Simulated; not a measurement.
**Single-point calculation of MgSe**

System: MgSe (P6₃mc, 4 atoms in the cell).
Method: DFT, PBE, dispersion d3bj, plane waves, norm-conserving potentials, no spin polarisation.

The structure derives from a Materials Project entry.

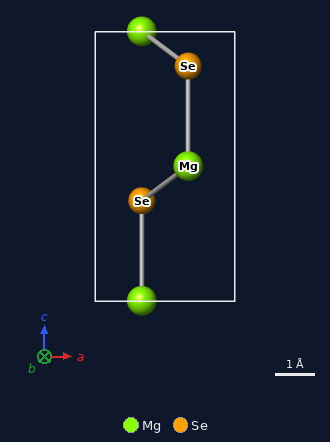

Figure 1. The input geometry (ball-and-stick view of the cell of the calculation, along the b axis). Near neighbours in the crystal (not all of them lie inside the picture): Mg has 4 Se at 2.57 to 2.59 Å; Se has 4 Mg at 2.57 to 2.59 Å.

## Summary

| quantity | value |
| --- | --- |
| outcome | converged |
| space group (tolerance 0.01 Å) | P6₃mc (186) |
| electrons treated | 52 |
| free energy | −9373.4654 eV |
| Fermi energy | 5.230 eV |
| gap on the k-point mesh | 1.88 eV |
| pressure | −7.02 GPa |
| largest force (length of the vector) | 0.006 eV/Å |
| hardware | 1 thread of Arm Neoverse V2, 24 GiB of memory available, shared host |
| wall time | 5.4 s |
| peak memory | 0.31 GiB |

## Remarks

Settings chosen away from the usual ones: accuracy set to medium; hamiltonian.dispersion set to d3bj; hamiltonian.pseudopotentials set to {"kind": "nc", "accuracy": "standard"}. These settings are looser than, or depart from, a standard set-up, so the numbers are not reference values for this system. The program warns: the cutoff is below the recommended one.

## The input
```yaml
crystal:
  lattice:
    - [4.1705371965, 0.0, 0.0]
    - [-2.0852685982, 3.6117911596, 0.0]
    - [0.0, 0.0, 6.9896864963]
  atoms:
    - { symbol: Mg, position: [0.6666666667, 0.3333333333, 0.5019933091] }
    - { symbol: Mg, position: [0.3333333333, 0.6666666667, 1.0019933091] }
    - { symbol: Se, position: [0.6666666667, 0.3333333333, 0.8730066909] }
    - { symbol: Se, position: [0.3333333333, 0.6666666667, 0.3730066909] }
basis:
  ecutwfc: 420
kpoints:
  mp_grid: { grid: [6, 6, 4] }
hamiltonian:
  xc: pbe
  dispersion: d3bj
  pseudopotentials: { kind: nc, accuracy: standard }
scf:
  occupations: { method: gaussian, width: 0.02 }
output:
  forces: true
  eigenvalues: true
  stress: true
accuracy: medium
```

Command:
```bash
dft run input.yaml --threads 1 --pin off --max-ram 2560MiB --backend cpu --events-out ev --progress --plain --runs-dir out
```

## Output
```
Warning: basis.ecutwfc = 420 eV is below the records' recommended 1170.089609 eV, and the density's cutoff is lower with it unless basis.ecutrho_ratio is high enough to keep the records' density cutoff: compare with a run at a higher cutoff
Engine: dft, aarch64-unknown-linux-gnu
Pseudopotentials: kind: nc
Pseudopotential: Mg, nc, valence charge 10, recommended cutoff 1142.878222 eV (normal), Mg.nc.paw (PseudoDojo's, or run here from an input of PseudoDojo's; its table is named by hamiltonian.pseudopotentials.accuracy)
Pseudopotential: Se, nc, valence charge 16, recommended cutoff 1170.089609 eV (normal), Se.nc.paw (PseudoDojo's, or run here from an input of PseudoDojo's; its table is named by hamiltonian.pseudopotentials.accuracy)
Functional definition: PBE
  parameter kappa = 0.804
  parameter beta = 0.06672455060314922
  exchange = pbe_x(kappa = kappa, mu = beta*pi^2/3)
  correlation = pbe_c(beta = beta)
Crystal: 4 atoms, lattice volume = 105.286 Å³
Basis set: ecut = 420 eV, 2045 PW (Γ), exchange–correlation on 60×60×96 points (8 copies of the dense FFT grid, shifted against one another)
Bands: 32, of which v1, the nominal top of the filled ones, is band 26 counted from 1 (25 counted from 0)
Symmetry: 12 space group operations
Space group: P63mc (ITA 186), of the structure as read, at distance tolerance 4.7e-5 Å
k-points: 21 of 144 (time reversal used)
Non-local potential: Mg, projectors of the file, l = 0: 2, l = 1: 2
Non-local potential: Se, projectors of the file, l = 0: 2, l = 1: 2, l = 2: 2
Initial density: superposition of atomic densities (chi_scale 0.1, normalization cell, long waves kept (reshape's long-wave potential 0.00 eV rms))
Initial wavefunctions: pseudopotential atomic-orbital guess
Functional: x = pbe(κ = 0.804, μ = 0.2195149727645171), c = pbe(β = 0.06672455060314922)
SCF iter   1: F=—  HF=-9436.614719 eV  |F-HF|=—  |Δ(HF+E_count)|=         —  Δρ=6.79e-1  dr2=1.11e2  ethr=3.10e-3  ⟨swp⟩=6.5  Hψ=3303  notcnv=0
preconditioner: auto → Resta (q_TF=auto, 2.426 Å⁻¹)  ε∞=3.1  [insulator: Δε(μ)=1.907 eV  Ē_g=10.027 eV  σ=0.020 eV  W_gap=1.00  n_scr=22 (ndim 8)  ℏωp=14.5 eV  f_vac=0.078  D(μ)=0.00/eV (n_scr^D=0)  ε∞_Penn≈3.1]
SCF iter   2: F=—  HF=-9387.043469 eV  |F-HF|=—  |Δ(HF+E_count)|=    4.96e1  Δρ=3.34e-1  dr2=2.43e1  ethr=3.10e-3  ⟨swp⟩=4.0  Hψ=1851  notcnv=0  defer=40
SCF iter   3: F=—  HF=-9373.496651 eV  |F-HF|=—  |Δ(HF+E_count)|=    1.35e1  Δρ=1.88e-2  dr2=7.50e-2  ethr=3.10e-3  ⟨swp⟩=3.0  Hψ=1345  notcnv=0  defer=19
automatic band count: iteration 3 solves 31 bands in place of 32: the levels show a gap, and the empty bands left out lie too high to hold charge; the band table lists the bands solved (type scf.n_extra_bands for more)
SCF iter   4: F=—  HF=-9373.464564 eV  |F-HF|=—  |Δ(HF+E_count)|=   3.21e-2  Δρ=3.14e-3  dr2=4.73e-3  ethr=1.44e-4  ⟨swp⟩=2.6  Hψ=1179  notcnv=0  defer=19
SCF iter   5: F=—  HF=-9373.466805 eV  |F-HF|=—  |Δ(HF+E_count)|=   2.24e-3  Δρ=4.61e-4  dr2=4.18e-4  ethr=9.11e-6  ⟨swp⟩=2.1  Hψ=885  notcnv=0  defer=19
SCF iter   6: F=—  HF=-9373.467402 eV  |F-HF|=—  |Δ(HF+E_count)|=   5.97e-4  Δρ=1.00e-4  dr2=9.03e-6  ethr=8.04e-7  ⟨swp⟩=2.0  Hψ=886  notcnv=0  defer=19
SCF iter   7: F=—  HF=-9373.465388 eV  |F-HF|=—  |Δ(HF+E_count)|=   2.01e-3  Δρ=2.51e-5  dr2=4.17e-7  ethr=1.74e-8  ⟨swp⟩=2.2  Hψ=1203  notcnv=0  defer=19
SCF iter   8: F=-9373.465389 eV  HF=-9373.465389 eV  |F-HF|=5.48e-8  |Δ(HF+E_count)|=   8.42e-7  Δρ=6.67e-6  dr2=4.36e-8  ethr=1.92e-10  ⟨swp⟩=12.6  Hψ=3408  notcnv=0
SCF 1 converged in 8 iterations: F = -9373.465389 eV  dr2 = 4.36e-8
SCF converged after 8 iterations
Free energy (F): -9373.465389 eV
Harris-Foulkes:  -9373.465389 eV  (|F-HF|=5.48e-8)
Internal energy: -9373.465389 eV  (E = F + TS)
E sigma→0 (E₀):  -9373.465389 eV
Fermi energy:    5.229572 eV
--- Per-component energies (eV) ---
  E_band       = -1491.614853
  E_kinetic    = 5047.327467
  E_local      = -8481.156191  (includes V_loc(G=0)·N_el)
  E_nonlocal   = -2783.325852
  E_hartree    = 3054.680476
  E_xc         = -1642.811874
  E_vxc        = -1383.826167  (∫ρ·V_xc dr)
  E_ewald      = -4567.057611
  E_disp       = -1.121804  (pairwise vdW)
  E_smearing   = -0.000000  (= −TS)
  E_closure    = 0.000000  (closes the sum)
  Σ components = -9373.465389   (vs F -9373.465389, Δ=0.00e0)
--- Forces (eV/Å), atoms counted from 1 ---
  atom   1  Mg     0.00000000     0.00000000     0.00618450
  atom   2  Mg     0.00000000    -0.00000000     0.00618450
  atom   3  Se    -0.00000000     0.00000000    -0.00477871
  atom   4  Se     0.00000000    -0.00000000    -0.00477871
  max |Σ_I F_I| component: 2.81e-3 eV/Å
--- Stress (GPa, compression-positive) ---
       -5.237025       0.000000       0.000000
        0.000000      -5.237025      -0.000000
        0.000000      -0.000000     -10.591428
  P = ⅓ Tr σ = -7.0218 GPa (-70.218 kbar)
--- Band table (eV; the first three rows and the last of 21) ---
  k-point 0: bands = ["-80.3902", "-80.3139", "-38.2446", "-38.2446", "-37.4592", "-37.4085", "-37.0059", "-36.5627", "-36.5627", "-36.5601", "-36.5601", "-36.1582", "-36.0121", "-36.0121", "-35.7851", "-35.7851", "-35.0510", "-35.0510", "-8.3315", "-7.9206", "1.1654", "4.0071", "4.0071", "4.1372", "4.2875", "4.2875", "6.1715", "8.3831", "12.5968", "12.9099", "12.9099"]
  k-point 1: bands = ["-80.3561", "-80.2994", "-37.5384", "-37.5384", "-37.3967", "-36.5221", "-36.5221", "-36.4023", "-36.2320", "-36.2320", "-36.0032", "-36.0032", "-35.6223", "-35.3090", "-35.3090", "-35.2692", "-35.1768", "-35.1768", "-8.2750", "-7.9832", "1.4509", "3.3480", "4.0481", "4.0481", "4.2453", "4.2453", "7.0351", "8.4346", "12.0883", "12.3770", "12.8959"]
  k-point 2: bands = ["-80.3523", "-80.3523", "-37.3216", "-37.3216", "-37.3216", "-37.3216", "-36.8452", "-36.8452", "-36.5462", "-36.5462", "-36.5462", "-36.5462", "-36.1517", "-36.1517", "-36.1517", "-36.1517", "-35.5231", "-35.5231", "-8.1344", "-8.1344", "2.2374", "2.2374", "4.1440", "4.1440", "4.1440", "4.1440", "8.1255", "8.1255", "11.6754", "11.6754", "13.0412"]
  k-point 20: bands = ["-80.3633", "-80.3633", "-37.6909", "-37.6909", "-37.4445", "-37.4445", "-37.0467", "-37.0467", "-36.7599", "-36.7599", "-36.7259", "-36.7259", "-36.2458", "-36.2458", "-36.0806", "-36.0806", "-35.8919", "-35.8919", "-7.7803", "-7.7803", "1.5721", "1.5721", "2.6544", "2.6544", "3.7646", "3.7646", "9.6136", "9.6136", "10.7332", "10.7332", "12.3312"]
```
